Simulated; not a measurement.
## What a change does: single-point calculation on HfCo

System: HfCo (Pm, 6 atoms in the cell).
Method of run A: DFT LDA, scalar-relativistic, plane waves, PAW, no spin polarisation.

The structure derives from an entry of the Crystallography Open Database. Text and figures count atoms from 1; the logs count them from 0 in places.

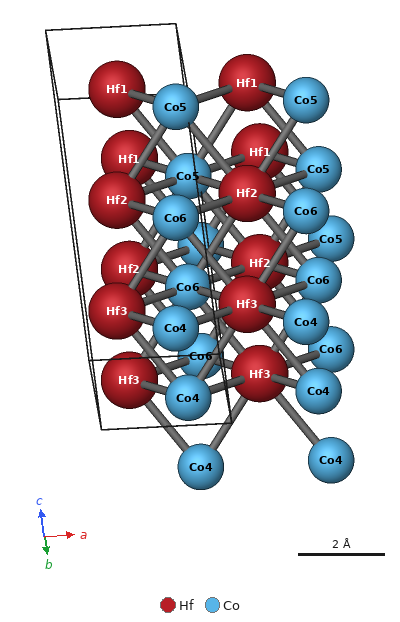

The input geometry (ball-and-stick view of the cell of the calculation, set on other vectors, repeated 2 × 2 × 1, seen at an oblique angle; atoms are numbered from 1 in the order of the input). Near neighbours in the crystal (not all of them lie inside the picture): Hf has 6 Co at 2.24 to 2.66 Å; Hf has 8 Co at 2.66 Å; Co has 6 Hf at 2.24 to 2.66 Å; Co has 8 Hf at 2.66 Å.

### Input, run A
```yaml
crystal:
  lattice:
    - [0.0, -3.0767422011, 0.0]
    - [0.0, 0.0, -3.0767422011]
    - [9.2302266033, 0.0, -1.0255807337]
  atoms:
    - { symbol: Hf, position: [0.5, 0.4722277778, 0.0833166667] }
    - { symbol: Hf, position: [0.5, 0.3611166667, 0.41665] }
    - { symbol: Hf, position: [0.5, 0.2500055556, 0.7499833333] }
    - { symbol: Co, position: [0.0, 0.69445, 0.91665] }
    - { symbol: Co, position: [0.0, 0.9166722222, 0.2499833333] }
    - { symbol: Co, position: [0.0, 0.8055611111, 0.5833166667] }
basis:
  ecutwfc: 520.0
kpoints:
  mp_grid: { grid: [14, 14, 5] }
hamiltonian:
  xc: lda
  pseudopotentials: { kind: paw }
scf:
  occupations: { method: gaussian, width: 0.15 }
output:
  forces: true
  stress: true
  eigenvalues: true
```

Command:
```bash
dft run input.yaml --threads 4 --pin off --max-ram 8192MiB --backend cpu --events-out ev --progress --plain --runs-dir out
```

Hardware: 4 threads of Arm Neoverse N1, 98 GiB of memory available, shared host.

### Output, shortened to warnings, some set-up lines, iterations and results (run A)
```
Basis set: ecut = 520 eV, 2369 PW (Γ)
Symmetry: 2 space group operations
k-points: 288 of 980 (time reversal used)
Initial density: superposition of atomic densities (neutral atoms: chi_scale 0, normalization atom), corrected by the library's trained network
[...]
SCF iter   1: F=—  HF=-61620.449563 eV  |F-HF|=—  |Δ(HF+E_count)|=         —  Δρ=3.16e-2  dr2=1.17e0  ethr=1.77e-3  ⟨swp⟩=4.2  Hψ=74286  notcnv=0  defer=24
SCF iter   2: F=—  HF=-61620.415492 eV  |F-HF|=—  |Δ(HF+E_count)|=   3.41e-2  Δρ=1.31e-2  dr2=2.97e-1  ethr=9.05e-4  ⟨swp⟩=2.0  Hψ=27221  notcnv=0  defer=166
SCF iter   3: F=—  HF=-61620.405617 eV  |F-HF|=—  |Δ(HF+E_count)|=   9.88e-3  Δρ=2.99e-3  dr2=2.87e-2  ethr=2.30e-4  ⟨swp⟩=1.0  Hψ=21102  notcnv=0  defer=166
SCF iter   4: F=—  HF=-61620.404551 eV  |F-HF|=—  |Δ(HF+E_count)|=   1.07e-3  Δρ=1.08e-3  dr2=1.99e-3  ethr=2.23e-5  ⟨swp⟩=2.0  Hψ=31940  notcnv=0  defer=166
SCF iter   5: F=—  HF=-61620.403566 eV  |F-HF|=—  |Δ(HF+E_count)|=   9.85e-4  Δρ=5.72e-4  dr2=2.83e-4  ethr=1.54e-6  ⟨swp⟩=2.0  Hψ=34357  notcnv=0  defer=166
SCF iter   6: F=—  HF=-61620.403493 eV  |F-HF|=—  |Δ(HF+E_count)|=   7.26e-5  Δρ=2.26e-4  dr2=6.39e-5  ethr=2.19e-7  ⟨swp⟩=2.0  Hψ=39351  notcnv=0  defer=166
SCF iter   7: F=—  HF=-61620.403470 eV  |F-HF|=—  |Δ(HF+E_count)|=   2.33e-5  Δρ=1.13e-4  dr2=1.27e-5  ethr=4.95e-8  ⟨swp⟩=2.4  Hψ=37131  notcnv=0  defer=387
SCF iter   8: F=—  HF=-61620.403469 eV  |F-HF|=—  |Δ(HF+E_count)|=   6.76e-7  Δρ=3.37e-5  dr2=1.54e-6  ethr=9.81e-9  ⟨swp⟩=2.3  Hψ=37955  notcnv=0  defer=403
SCF iter   9: F=—  HF=-61620.403468 eV  |F-HF|=—  |Δ(HF+E_count)|=   1.48e-6  Δρ=1.39e-5  dr2=3.16e-7  ethr=1.19e-9  ⟨swp⟩=2.9  Hψ=40575  notcnv=0  defer=412
SCF iter  10: F=-61620.403468 eV  HF=-61620.403468 eV  |F-HF|=6.22e-8  |Δ(HF+E_count)|=   7.52e-8  Δρ=9.92e-6  dr2=8.61e-8  ethr=7.75e-11  ⟨swp⟩=9.1  Hψ=93549  notcnv=0
SCF 1 converged in 10 iterations: F = -61620.403468 eV  dr2 = 8.61e-8
SCF converged after 10 iterations
Free energy (F): -61620.403468 eV
Harris-Foulkes:  -61620.403468 eV  (|F-HF|=6.22e-8)
Internal energy: -61620.335561 eV  (E = F + TS)
E sigma→0 (E₀):  -61620.369514 eV
Entropy (-TS):   -0.067907 eV (-11.318 meV/atom)
Fermi energy:    22.127231 eV
--- Per-component energies (eV) ---
  E_band       = -249.644245
  E_kinetic    = 2672.170967
  E_local      = -22329.391383  (includes V_loc(G=0)·N_el)
  E_nonlocal   = -2310.369046
  E_hartree    = 10202.148276
  E_xc         = -1375.753974
  E_vxc        = -1426.681730  (∫ρ·V_xc dr)
  E_paw        = -24431.332305  (= ΣΔE_a)
  E_vpaw       = 2740.334242  (= ΣTr[D̂ρ^β])
  E_aug_tail   = 0.000047  (compensation charges beyond the density's cutoff)
  E_ewald      = -24056.434624
  E_core_change = 8.626480  (= ΣΔE_core)
  E_smearing   = -0.067907  (= −TS)
  E_closure    = -0.000000  (closes the sum)
  Σ components = -61620.403468   (vs F -61620.403468, Δ=0.00e0)
--- Forces (eV/Å), atoms counted from 1 ---
  atom   1  Hf     2.27076956    -0.00000000     1.48004369
  atom   2  Hf    -0.26334751     0.00000000     0.00880570
  atom   3  Hf     0.39011998     0.00000000    -0.09551700
  atom   4  Co    -3.04880584     0.00000000    -1.36063901
  atom   5  Co     0.72969197    -0.00000000    -0.00164353
  atom   6  Co    -0.07845902     0.00000000    -0.03110356
  max |Σ_I F_I| component: 5.37e-5 eV/Å
--- Stress (GPa, compression-positive) ---
        8.843034      -0.000000       4.709406
       -0.000000       7.452711      -0.000000
        4.709406      -0.000000      -0.326204
  P = ⅓ Tr σ = 5.3232 GPa (53.232 kbar)
```

The input of run B differs as follows (lines with − go, lines with + come):
```diff
-    - [9.2302266033, 0.0, -1.0255807337]
+    - [9.2302266033, 0.0, -1.5383711006]
-    - { symbol: Hf, position: [0.5, 0.4722277778, 0.0833166667] }
-    - { symbol: Hf, position: [0.5, 0.3611166667, 0.41665] }
-    - { symbol: Hf, position: [0.5, 0.2500055556, 0.7499833333] }
-    - { symbol: Co, position: [0.0, 0.69445, 0.91665] }
-    - { symbol: Co, position: [0.0, 0.9166722222, 0.2499833333] }
-    - { symbol: Co, position: [0.0, 0.8055611111, 0.5833166667] }
+    - { symbol: Hf, position: [0.5, 0.4583416667, 0.0833166667] }
+    - { symbol: Hf, position: [0.5, 0.291675, 0.41665] }
+    - { symbol: Hf, position: [0.5, 0.1250083333, 0.7499833333] }
+    - { symbol: Co, position: [0.0, 0.541675, 0.91665] }
+    - { symbol: Co, position: [0.0, 0.8750083333, 0.2499833333] }
+    - { symbol: Co, position: [0.0, 0.7083416667, 0.5833166667] }
```

Predict how the results change.

With the same functional and potentials, run B lies 75.2 meV per atom higher. The pressure goes from 5.32 to 7.24 GPa. The largest force goes from 3.339 to 4.455 eV/Å. The SCF takes 11 iterations against 10. The plane waves at Γ go from 2369 to 2349.

### Output, shortened to warnings, some set-up lines, iterations and results (run B)
```
Warning: crystal.symmetry: narrowed to the stabiliser of the k-point mesh — unitary ops 4 → 2; excluded 2 operations that carry a point of the 14×14×5 mesh (shift [0, 0, 0]) off the mesh (the run samples exactly the mesh kpoints.mp_grid names, as under crystal.symmetry.detect: false, and its converged state has the mesh's symmetry, not the crystal's; ε∞, the Born charges and the force constants …
Basis set: ecut = 520 eV, 2349 PW (Γ)
Symmetry: 2 space group operations
k-points: 288 of 980 (time reversal used)
Initial density: superposition of atomic densities (neutral atoms: chi_scale 0, normalization atom), corrected by the library's trained network
[...]
SCF iter   1: F=—  HF=-61620.035941 eV  |F-HF|=—  |Δ(HF+E_count)|=         —  Δρ=4.14e-2  dr2=2.64e0  ethr=1.77e-3  ⟨swp⟩=3.7  Hψ=82192  notcnv=0  defer=30
SCF iter   2: F=—  HF=-61619.977576 eV  |F-HF|=—  |Δ(HF+E_count)|=   5.84e-2  Δρ=1.73e-2  dr2=7.17e-1  ethr=1.77e-3  ⟨swp⟩=2.0  Hψ=27587  notcnv=0  defer=510
SCF iter   3: F=—  HF=-61619.955757 eV  |F-HF|=—  |Δ(HF+E_count)|=   2.18e-2  Δρ=3.76e-3  dr2=5.89e-2  ethr=5.56e-4  ⟨swp⟩=1.0  Hψ=21072  notcnv=0  defer=510
SCF iter   4: F=—  HF=-61619.954367 eV  |F-HF|=—  |Δ(HF+E_count)|=   1.39e-3  Δρ=1.48e-3  dr2=1.83e-3  ethr=4.57e-5  ⟨swp⟩=2.0  Hψ=25619  notcnv=0  defer=510
SCF iter   5: F=—  HF=-61619.952587 eV  |F-HF|=—  |Δ(HF+E_count)|=   1.78e-3  Δρ=7.77e-4  dr2=5.33e-4  ethr=1.42e-6  ⟨swp⟩=2.4  Hψ=42762  notcnv=0  defer=510
SCF iter   6: F=—  HF=-61619.952402 eV  |F-HF|=—  |Δ(HF+E_count)|=   1.85e-4  Δρ=2.82e-4  dr2=1.31e-4  ethr=4.13e-7  ⟨swp⟩=2.0  Hψ=34051  notcnv=0  defer=510
SCF iter   7: F=—  HF=-61619.952393 eV  |F-HF|=—  |Δ(HF+E_count)|=   9.45e-6  Δρ=1.94e-4  dr2=5.77e-5  ethr=1.02e-7  ⟨swp⟩=2.0  Hψ=36964  notcnv=0  defer=510
SCF iter   8: F=—  HF=-61619.952362 eV  |F-HF|=—  |Δ(HF+E_count)|=   3.07e-5  Δρ=6.09e-5  dr2=6.14e-6  ethr=4.48e-8  ⟨swp⟩=2.0  Hψ=26176  notcnv=0  defer=1149
SCF iter   9: F=—  HF=-61619.952360 eV  |F-HF|=—  |Δ(HF+E_count)|=   1.48e-6  Δρ=3.05e-5  dr2=1.76e-6  ethr=4.76e-9  ⟨swp⟩=2.0  Hψ=33492  notcnv=0  defer=1161
SCF iter  10: F=—  HF=-61619.952360 eV  |F-HF|=—  |Δ(HF+E_count)|=   7.49e-8  Δρ=1.80e-5  dr2=3.74e-7  ethr=1.36e-9  ⟨swp⟩=1.7  Hψ=28908  notcnv=0  defer=1161
SCF iter  11: F=-61619.952360 eV  HF=-61619.952360 eV  |F-HF|=1.31e-7  |Δ(HF+E_count)|=   1.54e-8  Δρ=8.06e-6  dr2=8.61e-8  ethr=7.75e-11  ⟨swp⟩=8.7  Hψ=93985  notcnv=0
SCF 1 converged in 11 iterations: F = -61619.952360 eV  dr2 = 8.61e-8
SCF converged after 11 iterations
Free energy (F): -61619.952360 eV
Harris-Foulkes:  -61619.952360 eV  (|F-HF|=1.31e-7)
Internal energy: -61619.888874 eV  (E = F + TS)
E sigma→0 (E₀):  -61619.920617 eV
Entropy (-TS):   -0.063486 eV (-10.581 meV/atom)
Fermi energy:    22.123107 eV
--- Per-component energies (eV) ---
  E_band       = -250.370041
  E_kinetic    = 2674.881030
  E_local      = -22430.492899  (includes V_loc(G=0)·N_el)
  E_nonlocal   = -2308.144793
  E_hartree    = 10252.114629
  E_xc         = -1376.180010
  E_vxc        = -1427.240631  (∫ρ·V_xc dr)
  E_paw        = -24433.439607  (= ΣΔE_a)
  E_vpaw       = 2736.399818  (= ΣTr[D̂ρ^β])
  E_aug_tail   = 0.000049  (compensation charges beyond the density's cutoff)
  E_ewald      = -24007.253754
  E_core_change = 8.626480  (= ΣΔE_core)
  E_smearing   = -0.063486  (= −TS)
  E_closure    = -0.000000  (closes the sum)
  Σ components = -61619.952360   (vs F -61619.952360, Δ=0.00e0)
--- Forces (eV/Å), atoms counted from 1 ---
  atom   1  Hf     3.48169818     0.00000000     0.00018505
  atom   2  Hf    -0.35793532     0.00000000    -0.00006645
  atom   3  Hf     0.49916593    -0.00000000     0.00026125
  atom   4  Co    -4.45518829    -0.00000000    -0.00127523
  atom   5  Co     0.94873261    -0.00000000     0.00090299
  atom   6  Co    -0.11647417    -0.00000000    -0.00000761
  max |Σ_I F_I| component: 1.05e-6 eV/Å
--- Stress (GPa, compression-positive) ---
       12.720024       0.000000       0.006924
        0.000000      10.424234      -0.000000
        0.006924      -0.000000      -1.411788
  P = ⅓ Tr σ = 7.2442 GPa (72.442 kbar)
```

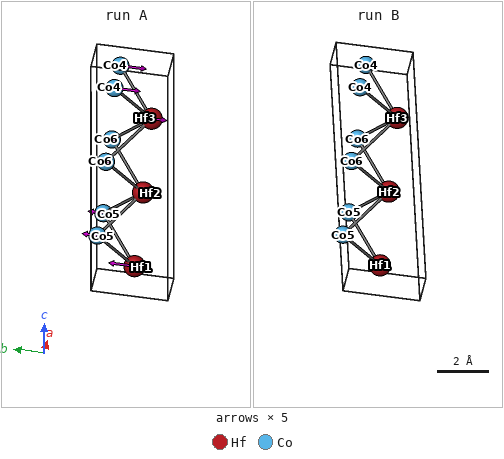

The two input geometries at one scale (ball-and-stick view of the cell of the calculation, seen at an oblique angle). The pink arrows on the first give the shifts of the atoms relative to the cell, with their mean removed, magnified 5 times. The largest moves relative to the cell, 0.21 Å, are those of Hf1 and Co4. Largest moves by element: Hf 0.21 Å, Co 0.21 Å. (The mean shift of all atoms is removed.) The drawn cell changes at constant volume: a = b stay at 3.077 Å, c 9.287 → 9.358 Å (+0.8 %), α 83.7° → 80.5°. Among the contacts that change: Hf1–Co4 2.235 → 2.176 Å.

### The two runs side by side

```tsv
quantity	run A	run B
outcome	converged	converged
free energy per atom (eV)	−10270.0672	−10269.9921
energy per atom, smearing taken to zero (eV)	−10270.0616	−10269.9868
gap on the mesh (eV)	0.00	0.00
pressure (GPa)	5.32	7.24
largest force (eV/Å)	3.339	4.455
SCF iterations	10	11
irreducible k-points	288	288
plane waves at Γ	2369	2349
wall time (shared host)	2.3 min	2.4 min
```

For both runs: The run has no spin polarisation, so a magnetic state may lie lower. Spin–orbit coupling is left out, which matters for Hf. For run B: Warnings: the k-point mesh lowers the symmetry that the run can use.
